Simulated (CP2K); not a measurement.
# PBE0/TZV2P-MOLOPT-PBE0-GTH (core potential) run of C4H6 (1-butyne)

What is the energy change on altering one bond length of C4H6 (1-butyne) at PBE0/TZV2P-MOLOPT-PBE0-GTH (core potential)? 

The results are computed with CP2K 2026.2.

**Measured values to compare with.**

NIST CCCBDB quotes, for the gas: dipole moment 0.78 D.

The runs below are set against these values where they give the same quantity.

## 1. The system as given

C4H6: 10 atoms, total charge 0, spin state singlet. As SMILES, `C#CCC`. The coordinates come from a PBE0-D4/def2-TZVP relaxation.

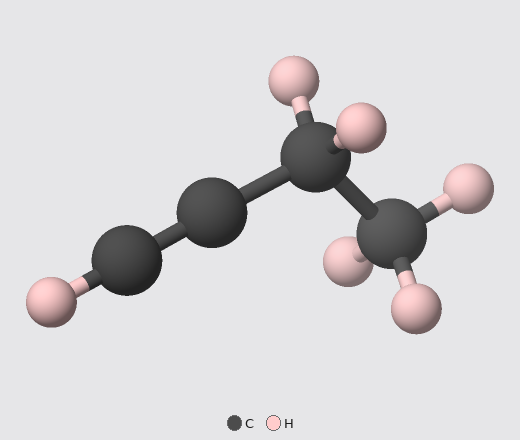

Viewed from a chosen angle; carbon dark grey, hydrogen pink.

## 2. A single-point energy at PBE0/TZV2P-MOLOPT-PBE0-GTH (core potential)

molecule.xyz

```xyz
10

C     -0.710750     1.680210    -1.381330
C     -0.058400     0.889370    -0.756470
C      0.705410    -0.079680     0.011620
C     -0.176980    -0.989860     0.861700
H     -1.283760     2.383410    -1.937480
H      1.308110    -0.680710    -0.677310
H      1.415170     0.455960     0.650710
H      0.435830    -1.700320     1.420050
H     -0.763300    -0.406590     1.573470
H     -0.871330    -1.551790     0.235040
```

qs.inp

```
&GLOBAL
   PROJECT qs
   RUN_TYPE ENERGY
   PRINT_LEVEL MEDIUM
&END GLOBAL

&FORCE_EVAL
   METHOD QS
   &DFT
      BASIS_SET_FILE_NAME BASIS_MOLOPT_UZH
      BASIS_SET_FILE_NAME BASIS_ADMM_UZH
      POTENTIAL_FILE_NAME POTENTIAL_UZH
      CHARGE 0
      MULTIPLICITY 1
      # Quickstep
      &QS
         METHOD GPW
         EPS_DEFAULT 1.0E-10
      &END QS
      &MGRID
         CUTOFF 400
         REL_CUTOFF 50
         NGRIDS 4
      &END MGRID
      &POISSON
         PERIODIC NONE
         POISSON_SOLVER MULTIPOLE
      &END POISSON
      # SCF settings
      &SCF
         SCF_GUESS ATOMIC
         EPS_SCF 1.0E-06
         MAX_SCF 40
         &OT ON
            MINIMIZER DIIS
            PRECONDITIONER FULL_SINGLE_INVERSE
         &END OT
         &OUTER_SCF
            EPS_SCF 1.0E-06
            MAX_SCF 8
         &END OUTER_SCF
      &END SCF
      &XC
         &XC_FUNCTIONAL
            &PBE
               SCALE_X 0.75
               SCALE_C 1.0
            &END PBE
         &END XC_FUNCTIONAL
         &HF
            FRACTION 0.25
            &SCREENING
               EPS_SCHWARZ 1.0E-09
               SCREEN_ON_INITIAL_P F
            &END SCREENING
            &INTERACTION_POTENTIAL
               POTENTIAL_TYPE COULOMB
            &END INTERACTION_POTENTIAL
            &MEMORY
               MAX_MEMORY 1050
            &END MEMORY
         &END HF
      &END XC
      &AUXILIARY_DENSITY_MATRIX_METHOD
         ADMM_TYPE ADMMS
         EXCH_CORRECTION_FUNC PBEX
      &END AUXILIARY_DENSITY_MATRIX_METHOD
      # extra output
      &PRINT
         &MOMENTS
            PERIODIC F
            REFERENCE COM
            MAX_MOMENT 1
         &END MOMENTS
         &MO_CUBES
            NLUMO 3
            NHOMO -1
            WRITE_CUBE F
         &END MO_CUBES
         &HIRSHFELD OFF
         &END HIRSHFELD
      &END PRINT
   &END DFT
   &SUBSYS
      &CELL
         ABC [angstrom] 9.7 11.1 10.5
         PERIODIC NONE
      &END CELL
      &TOPOLOGY
         COORD_FILE_NAME molecule.xyz
         COORD_FILE_FORMAT XYZ
         &CENTER_COORDINATES
         &END CENTER_COORDINATES
      &END TOPOLOGY
      &KIND C
         BASIS_SET ORB TZV2P-MOLOPT-PBE0-GTH-q4
         BASIS_SET AUX_FIT admm-tzp-q4
         POTENTIAL GTH-PBE0-q4
      &END KIND
      &KIND H
         BASIS_SET ORB TZV2P-MOLOPT-PBE0-GTH-q1
         BASIS_SET AUX_FIT admm-tzp-q1
         POTENTIAL GTH-PBE0-q1
      &END KIND
   &END SUBSYS
&END FORCE_EVAL
```

The run is started by

```console
$ OMP_NUM_THREADS=1 cp2k.psmp -i qs.inp > qs.out 2>&1
```

What it wrote:

```text
CP2K| version string:                                       CP2K version 2026.2
[...]
 GLOBAL| Method name                                                        CP2K
[...]
 GLOBAL| Run type                                                         ENERGY
[...]
 DFT| Spin restricted Kohn-Sham (RKS) calculation                            RKS
 DFT| Multiplicity                                                             1
[...]
 DFT| Charge                                                                   0
[...]
 FUNCTIONAL| PBE:
 QS| Method:                                                                 GPW
[...]
 QS| Density cutoff [a.u.]:                                                200.0
[...]
 QS| Relative density cutoff [a.u.]:                                        25.0
[...]
                             - Atoms:                                         10
[...]
                             - Spherical basis functions:                    200
[...]
 Number of electrons:                                                         22
[...]
     1 OT DIIS     0.80E-01    4.1     0.09958168       -23.5916638156 -2.36E+01
[...]
    36 OT DIIS     0.80E-01    2.8     0.00000079       -26.2640391537 -4.29E-10
  *** SCF run converged in    36 steps ***
[...]
  Overlap energy of the core charge distribution:               0.00001935235822
  Self energy of the core charge distribution:                -61.51835316534802
  Core Hamiltonian energy:                                     19.53921011424390
  Hartree energy:                                              24.77868222897865
  Exchange-correlation energy:                                 -6.98633547964588
  Hartree-Fock Exchange energy:                                -2.07726220427149
  Total energy:                                               -26.26403915368462
[...]
                     Mulliken Population Analysis
 #  Atom  Element  Kind  Atomic population                           Net charge
       1     C        1          4.131284                             -0.131284
       2     C        1          3.999504                              0.000496
       3     C        1          4.137034                             -0.137034
       4     C        1          4.136976                             -0.136976
       5     H        2          0.912049                              0.087951
       6     H        2          0.928137                              0.071863
       7     H        2          0.927966                              0.072034
       8     H        2          0.944483                              0.055517
       9     H        2          0.941168                              0.058832
      10     H        2          0.941400                              0.058600
 # Total charge                             22.000000                 -0.000000
[...]
  Dipole moment [Debye]
    X=  0.3693504E+00 Y= -0.6362153E+00 Z=  0.5163781E+00  Total=      0.8987970
[...]
 HOMO - LUMO gap [eV] :    8.979208
 ENERGY| Total FORCE_EVAL ( QS ) energy [hartree]            -26.264039153684617
[...]
```

Run time: 1.8 min. Hardware: 1 thread of Arm Neoverse V1, shared host; peak memory 1 GiB.

## 3. The distorted shape

molecule.xyz

```xyz
10

C     -1.201024     2.248608    -1.828034
C     -0.548674     1.457768    -1.203174
C      0.215136     0.488718    -0.435084
C     -0.667254    -0.421462     0.414996
H     -1.774034     2.951808    -2.384184
H      0.817836    -0.112312    -1.124014
H      0.924896     1.024358     0.204006
H      0.435830    -1.700320     1.420050
H     -1.253574     0.161808     1.126766
H     -1.361604    -0.983392    -0.211664
```

mol.inp

```
&GLOBAL
    PROJECT_NAME mol
    RUN_TYPE ENERGY
    PRINT_LEVEL MEDIUM
&END

&FORCE_EVAL
    METHOD QUICKSTEP
    &DFT
        BASIS_SET_FILE_NAME BASIS_MOLOPT_UZH
        BASIS_SET_FILE_NAME BASIS_ADMM_UZH
        POTENTIAL_FILE_NAME POTENTIAL_UZH
        CHARGE 0
        MULTIPLICITY 1
        &QS
            METHOD GPW
            EPS_DEFAULT 1.0E-10
        &END
        &MGRID
            CUTOFF 400
            REL_CUTOFF 50
            NGRIDS 4
        &END
        ! no periodic images
        &POISSON
            PERIODIC NONE
            POISSON_SOLVER MULTIPOLE
        &END
        ! self-consistent field
        &SCF
            SCF_GUESS ATOMIC
            EPS_SCF 1.0E-06
            MAX_SCF 100
            ADDED_MOS 5
            &DIAGONALIZATION
                ALGORITHM STANDARD
            &END
            &MIXING
                METHOD DIRECT_P_MIXING
                ALPHA 0.4
            &END
        &END
        ! functional
        &XC
            &XC_FUNCTIONAL
                &PBE
                    SCALE_X 0.75
                    SCALE_C 1.0
                &END
            &END
            ! exact exchange
            &HF
                FRACTION 0.25
                &SCREENING
                    EPS_SCHWARZ 1.0E-09
                    SCREEN_ON_INITIAL_P F
                &END
                &INTERACTION_POTENTIAL
                    POTENTIAL_TYPE COULOMB
                &END
                &MEMORY
                    MAX_MEMORY 1050
                &END
            &END
        &END
        &AUXILIARY_DENSITY_MATRIX_METHOD
            ADMM_TYPE ADMMS
            EXCH_CORRECTION_FUNC PBEX
        &END
        &PRINT
            &MOMENTS
                PERIODIC F
                REFERENCE COM
                MAX_MOMENT 1
            &END
            &MO ON
                ENERGIES T
                OCCUPATION_NUMBERS T
                NDIGITS 6
                &EACH
                    QS_SCF 0
                &END
                ADD_LAST NUMERIC
            &END
            &HIRSHFELD OFF
            &END
        &END
    &END
    &SUBSYS
        ! box in angstrom
        &CELL
            ABC [angstrom] 9.7 11.7 10.8
            PERIODIC NONE
        &END
        &TOPOLOGY
            COORD_FILE_NAME molecule.xyz
            COORD_FILE_FORMAT XYZ
            &CENTER_COORDINATES
            &END
        &END
        &KIND C
            BASIS_SET ORB TZV2P-MOLOPT-PBE0-GTH-q4
            BASIS_SET AUX_FIT admm-tzp-q4
            POTENTIAL GTH-PBE0-q4
        &END
        &KIND H
            BASIS_SET ORB TZV2P-MOLOPT-PBE0-GTH-q1
            BASIS_SET AUX_FIT admm-tzp-q1
            POTENTIAL GTH-PBE0-q1
        &END
    &END
&END
```

The run is started by

```console
$ OMP_NUM_THREADS=1 cp2k.psmp -i mol.inp > mol.out 2>&1
```

What it wrote, shortened:

```text
CP2K| version string:                                       CP2K version 2026.2
[...]
 GLOBAL| Method name                                                        CP2K
[...]
 GLOBAL| Run type                                                         ENERGY
[...]
 DFT| Spin restricted Kohn-Sham (RKS) calculation                            RKS
 DFT| Multiplicity                                                             1
[...]
 DFT| Charge                                                                   0
[...]
 FUNCTIONAL| PBE:
 QS| Method:                                                                 GPW
[...]
 QS| Density cutoff [a.u.]:                                                200.0
[...]
 QS| Relative density cutoff [a.u.]:                                        25.0
[...]
                             - Atoms:                                         10
[...]
                             - Spherical basis functions:                    200
[...]
 Number of electrons:                                                         22
[...]
     1 P_Mix/Diag. 0.40E+00    4.9     1.44856985       -23.6402174309 -2.36E+01
[...]
    16 DIIS/Diag.  0.35E-06    3.8     0.00000052       -26.1350072644 -4.53E-11
  *** SCF run converged in    16 steps ***
[...]
  Overlap energy of the core charge distribution:               0.00001901544236
  Self energy of the core charge distribution:                -61.51835316534802
  Core Hamiltonian energy:                                     19.14583598902485
  Hartree energy:                                              25.11591279875176
  Exchange-correlation energy:                                 -6.85199392747521
  Hartree-Fock Exchange energy:                                -2.02642797478301
  Total energy:                                               -26.13500726438727
[...]
                     Mulliken Population Analysis
 #  Atom  Element  Kind  Atomic population                           Net charge
       1     C        1          4.116952                             -0.116952
       2     C        1          3.998435                              0.001565
       3     C        1          4.129683                             -0.129683
[...]
  Dipole moment [Debye]
    X= -0.1008298E+00 Y=  0.2669170E+00 Z= -0.2177526E+00  Total=      0.3589256
 ENERGY| Total FORCE_EVAL ( QS ) energy [hartree]            -26.135007264387273
[...]
```

Wall time 62 s (1 thread of Arm Neoverse V1, shared host); peak memory 1.1 GiB.

## 4. Results

Level: PBE0/TZV2P-MOLOPT-PBE0-GTH (core potential).

```
                                                         quantity         value
                                        first shape: total energy  -26.26404 Eh
                                       first shape: dipole moment        0.90 D
                                         first shape: HOMO energy      -7.65 eV
                                         first shape: LUMO energy       1.33 eV
                                       first shape: HOMO–LUMO gap       8.98 eV
                                    distorted shape: total energy  -26.13501 Eh
                                   distorted shape: dipole moment        0.36 D
                                     distorted shape: HOMO energy      -7.77 eV
                                     distorted shape: LUMO energy      -1.68 eV
                                   distorted shape: HOMO–LUMO gap       6.09 eV
energy change with the C4–H8 bond stretched from 1.092 to 1.965 Å      3.511 eV
```

In words: With the C4–H8 bond stretched from 1.092 to 1.965 Å the energy rises by 3.51 eV (81 kcal/mol). A restricted reference can't describe the breaking bond well at this length. The measured dipole moment is 0.78 D (NIST CCCBDB); the computed value is 0.12 D (15 %) too high.
